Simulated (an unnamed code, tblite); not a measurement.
# C4Cl4Cu4O4: spin-state energies by level

Is the singlet the ground state of C4Cl4Cu4O4? Other spin states are computed and compared level by level.

Computed with the unnamed code, Gaussian basis. Level: as each input shows.

The runs, in order: triplet, at the geometry of the singlet (GFN1-xTB, GFN2-xTB, PBE0-D4/def2-TZVP, PBE-D4/def2-TZVP, r2SCAN-D4/def2-TZVP); the singlet's energies come from earlier runs.

### 1 The structure

The singlet was relaxed beforehand with r2SCAN-D4/def2-SVP.

16 atoms, charge 0, spin multiplicity 1.

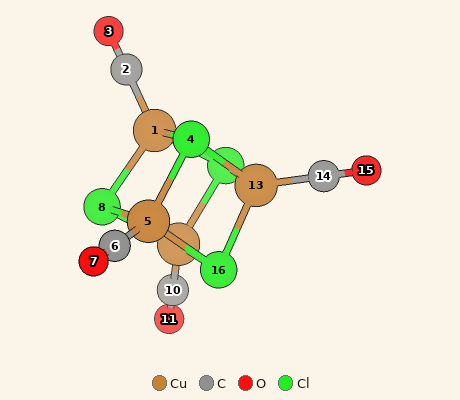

The geometry (copper orange, carbon grey, oxygen red, chlorine green); atoms are numbered from 1 in the order of the file.

No spin-orbit coupling is included.

### 2 Triplet at the fixed geometry, GFN1-xTB

Tight binding, by tblite at 300 K electronic temperature and without a spin-polarisation term:

```python
tblite.interface.Calculator('GFN1-xTB', numbers, positions, charge=0, uhf=2).singlepoint()
```

Energy -1695.8807 eV.

### 3 Triplet at the fixed geometry, GFN2-xTB

Tight binding, by tblite at 300 K electronic temperature and without a spin-polarisation term:

```python
tblite.interface.Calculator('GFN2-xTB', numbers, positions, charge=0, uhf=2).singlepoint()
```

Energy -1593.8172 eV.

### 4 Triplet at the fixed geometry, PBE0-D4/def2-TZVP

in.yaml reads:

```yaml
crystal:
  periodic: [false, false, false]
  atoms:
    - {symbol: Cu, position_ang: [1.427913, -1.265147, 0.279872]}
    - {symbol: C, position_ang: [2.769978, -2.458512, 0.539481]}
    - {symbol: O, position_ang: [3.612188, -3.210987, 0.701245]}
    - {symbol: Cl, position_ang: [1.223021, -0.152451, -1.840146]}
    - {symbol: Cu, position_ang: [-1.106957, -0.596118, -1.462499]}
    - {symbol: C, position_ang: [-2.152779, -1.152231, -2.837147]}
    - {symbol: O, position_ang: [-2.812238, -1.498031, -3.701578]}
    - {symbol: Cl, position_ang: [-0.855365, -1.983101, 0.482158]}
    - {symbol: Cu, position_ang: [-1.064469, 0.133733, 1.598962]}
    - {symbol: C, position_ang: [-2.065283, 0.255719, 3.107675]}
    - {symbol: O, position_ang: [-2.693425, 0.329364, 4.057262]}
    - {symbol: Cl, position_ang: [1.273166, 0.682464, 1.675809]}
    - {symbol: Cu, position_ang: [0.746459, 1.726732, -0.423053]}
    - {symbol: C, position_ang: [1.447776, 3.355113, -0.809331]}
    - {symbol: O, position_ang: [1.887924, 4.381156, -1.044313]}
    - {symbol: Cl, position_ang: [-1.637908, 1.452306, -0.324377]}
basis:
  gaussian: {orbitals: def2-TZVP, fitting: {mean_field: def2-universal-jkfit}}
magnetization: {spin_polarized: true, initial_magnetization: 2}
hamiltonian: {xc: pbe0, dispersion: d4}
scf: {omitted_lower_state_checks: [starts]}
output: {orbitals: {seedname: orbitals}}
```

Started as:

```
> dft run in.yaml --threads 2 --pin off --events-out ev --progress --plain --max-ram 32768MiB --backend cuda --devices 0, --max-vram 18GiB
```

The program printed:

```text
Functional definition: PBE0
  name "PBE0"
  cite "Adamo & Barone, J. Chem. Phys. 110, 6158 (1999) doi:10.1063/1.478522"
  cite "Perdew, Burke & Ernzerhof, Phys. Rev. Lett. 77, 3865 (1996) doi:10.1103/PhysRevLett.77.3865"
  parent pbe
  parameter a = 0.25
  parameter kappa = 0.804
  parameter beta = 0.06672455060314922
  exchange = (1 - a)*pbe_x(kappa = kappa, mu = beta*pi^2/3) + a*exact_x
  correlation = pbe_c(beta = beta)
these checks for a lower state are left out or cut short: starts
2176 factors; integrals over basis functions are off by at most 8.8e-1 eV
mean field evaluation 1: about -240933.9042 eV, gradient 7.3e1 eV
mean field evaluation 2: about -240803.6594 eV, gradient 2.9e2 eV
mean field evaluation 4: about -240943.8160 eV, gradient 3.4e1 eV
mean field evaluation 8: about -240946.6154 eV, gradient 1.5e0 eV
mean field evaluation 16: about -240946.8550 eV, gradient 2.1e0 eV
mean field evaluation 32: about -240947.1229 eV, gradient 9.7e-4 eV
mean field -240947.12293415 eV, -8854.6434480042 hartree, gradient 8.3e-6 eV, S^2 2.005631; 0 other end points of the search recorded, 0 dependent functions left out
reference -240947.12299139 eV, -8854.6434501077 hartree; 121, 119 occupied and 455, 457 virtual orbitals, 2176 factors
Total energy: -240948.07790177 eV, -8854.6785424169 hartree
Checks for a lower state left out: starts
```

Wall time 90 s (1 × H100 (card shared with other runs) with 2 threads of AMD EPYC 7R13, shared host); peak host memory 1.2 GiB.

HOMO -3.28 eV, LUMO -5.25 eV (over both spins; with the spin held, an empty level of the minority spin lies below the top filled one); ⟨S²⟩ 2.006 (pure: 2.00).

### 5 Triplet at the fixed geometry, PBE-D4/def2-TZVP

start.molden holds the orbitals of an earlier run on this state, given as this run's starting guess.

Edit in.yaml of step 4 so:

```diff
@@ -20,5 +20,5 @@
 basis:
-  gaussian: {orbitals: def2-TZVP, fitting: {mean_field: def2-universal-jkfit}}
+  gaussian: {orbitals: def2-TZVP, fitting: {mean_field: def2-universal-jkfit}, initial_orbitals: start.molden}
 magnetization: {spin_polarized: true, initial_magnetization: 2}
-hamiltonian: {xc: pbe0, dispersion: d4}
+hamiltonian: {xc: pbe, dispersion: d4}
 scf: {omitted_lower_state_checks: [starts]}
```

The command is unchanged.

The program printed:

```text
Functional definition: PBE
  name "PBE"
  cite "Perdew, Burke & Ernzerhof, Phys. Rev. Lett. 77, 3865 (1996) doi:10.1103/PhysRevLett.77.3865"
  parent pbe
  parameter kappa = 0.804
  parameter beta = 0.06672455060314922
  exchange = pbe_x(kappa = kappa, mu = beta*pi^2/3)
  correlation = pbe_c(beta = beta)
these checks for a lower state are left out or cut short: starts
2176 factors; integrals over basis functions are off by at most 8.8e-1 eV
mean field evaluation 1: about -240943.8735 eV, gradient 1.8e1 eV
mean field evaluation 2: about -240944.9567 eV, gradient 2.1e0 eV
mean field evaluation 4: about -240945.4043 eV, gradient 6.7e-1 eV
mean field evaluation 8: about -240945.4316 eV, gradient 7.1e-1 eV
mean field evaluation 16: about -240945.4388 eV, gradient 1.5e-3 eV
mean field -240945.43880315 eV, -8854.5815573314 hartree, gradient 3.0e-6 eV, S^2 2.002055; 0 other end points of the search recorded, 0 dependent functions left out
reference -240945.43888339 eV, -8854.5815602802 hartree; 121, 119 occupied and 455, 457 virtual orbitals, 2176 factors
Total energy: -240946.52067009 eV, -8854.6213152084 hartree
Checks for a lower state left out: starts
```

It took 83 s on 1 × H100 (card shared with other runs) with 2 threads of AMD EPYC 7R13, shared host; peak host memory 3.6 GiB.

Report: HOMO -2.87 eV, LUMO -6.33 eV (over both spins; with the spin held, an empty level of the minority spin lies below the top filled one); ⟨S²⟩ 2.002 (pure: 2.00).

### 6 Triplet at the fixed geometry, r2SCAN-D4/def2-TZVP

Edit in.yaml of step 5 so:

```diff
@@ -22,3 +22,3 @@
 magnetization: {spin_polarized: true, initial_magnetization: 2}
-hamiltonian: {xc: pbe, dispersion: d4}
+hamiltonian: {xc: r2scan, dispersion: d4}
 scf: {omitted_lower_state_checks: [starts]}
```

Launched as before.

The program printed (excerpt; [...] marks lines left out):

```text
Functional definition: r2SCAN
  name "r2SCAN"
  cite "Furness, Kaplan, Ning, Perdew & Sun, J. Phys. Chem. Lett. 11, 8208 (2020) doi:10.1021/acs.jpclett.0c02405"
  cite "Furness, Kaplan, Ning, Perdew & Sun, J. Phys. Chem. Lett. 11, 9248 (2020) doi:10.1021/acs.jpclett.0c03077"
  parent r2scan
[...]
2176 factors; integrals over basis functions are off by at most 8.8e-1 eV
[...]
mean field -240995.29440932 eV, -8856.4137170651 hartree, gradient 3.6e-6 eV, S^2 2.005637; 0 other end points of the search recorded, 0 dependent functions left out
reference -240995.29443615 eV, -8856.4137180508 hartree; 121, 119 occupied and 455, 457 virtual orbitals, 2176 factors
Total energy: -240995.57484447 eV, -8856.4240228666 hartree
Checks for a lower state left out: starts
```

Run time: 51 s. Hardware: 1 × H100 (card shared with other runs) with 2 threads of AMD EPYC 7R13, shared host; peak host memory 1.4 GiB.

From the report: HOMO -2.87 eV, LUMO -6.43 eV (over both spins; with the spin held, an empty level of the minority spin lies below the top filled one); ⟨S²⟩ 2.006 (pure: 2.00).

### 7 Triplet less singlet, vertical

The singlet's energies are those of its earlier runs, whose logs aren't repeated here.

```csv
level,"triplet less singlet, vertical (kJ/mol)",time
GFN1-xTB,+261.2,-
GFN2-xTB,+218.8,-
PBE-D4/def2-TZVP,+318.5,95 s
r2SCAN-D4/def2-TZVP,+340.1,64 s
PBE0-D4/def2-TZVP,+375.7,96 s
```

Times add the two runs. Tight binding without a spin term can't rank spin states.

### 8 Outcome

```
                                                quantity                                       value
triplet less singlet, vertical, functionals in def2-TZVP  +318.5 (PBE-D4) to +375.7 kJ/mol (PBE0-D4)
```

What this shows: All functionals put the triplet above the singlet, over a spread of 57.2 kJ/mol. The checks for a lower triplet were left out, so another state of that spin may lie lower. The singlet here is a closed shell; an open-shell singlet can lie lower. These are electronic energies, without zero-point motion, entropy or surroundings.
